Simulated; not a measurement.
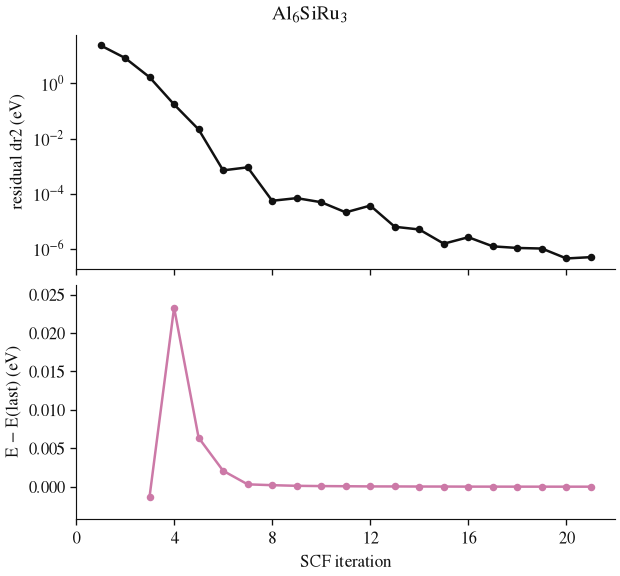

The plot shows the SCF iterations of a calculation: density residual dr2, Harris–Foulkes energy less its last value. dr2 is the charge part; the magnetisation has a residual of its own. The first two energies lie far off the scale and aren't drawn.

System: Al6SiRu3 (slab, 10 atoms in the cell).
Method: DFT PBE, scalar-relativistic, plane waves, PAW; cutoff 420 eV, 7×7×1 k-mesh, Gaussian smearing of 0.05 eV, collinear spins.

**Did the calculation converge?**

It did not finish: the time limit cut it off after 21 iterations. The residual comes down slowly and unevenly, and has reached only 5 × 10⁻⁷ when the run stops. From the first spectrum the program read the system as a metal and chose the LDOS preconditioner.

**Read the residual at the first and at the last step drawn.**

It starts near 20 and ends near 5 × 10⁻⁷ eV.

Timing: the PBE relaxation behind this (10 atoms in its input) was stopped at its time limit after 2.6 min of wall time on 2 threads of Intel Xeon at 2.7 GHz, with a peak memory of 1.1 GiB. The host was shared, so the time is rough. The program was a development build.
